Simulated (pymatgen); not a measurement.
# X-ray and neutron powder patterns of Fe₃PO₇

Grattarolaite (Fe₃PO₇) in the trigonal space group R3m, with a = 8.006 Å and c = 6.863 Å. The two patterns below are simulations from the same structure, for X-rays of 0.4959 Å and neutrons of 1.1545 Å (without magnetic scattering). The axis Q = 4π sin θ/λ doesn’t depend on the wavelength, so lines of the same planes stand at the same place.

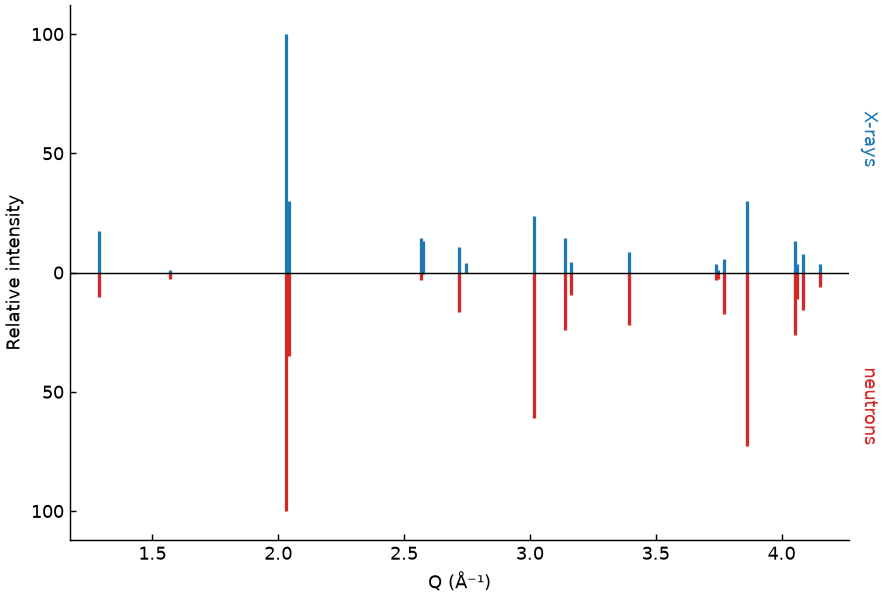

(021), at d = 3.094 Å, is the strongest line with both in the range shown. (033) goes from 30 % with X-rays to 73 % with neutrons. X-rays scatter from electrons, so Fe with 26 of them outweighs O with 8, and the atoms' scattering falls off towards high Q. Neutrons scatter from nuclei, without such a fall-off, and with scattering lengths that have nothing to do with the number of electrons: 9.4 fm for Fe, 5.1 fm for P and 5.8 fm for O. Both patterns are scaled to their strongest line in the range shown; lines under about 0.5 % are missing.

What the underlying runs cost (pymatgen, Fe3PO7), all on 1 thread of Arm Neoverse V1, shared host:

| run | wall time |
| --- | --- |
| X-ray powder pattern | 1.5 s |
| neutron powder pattern | 1.5 s |
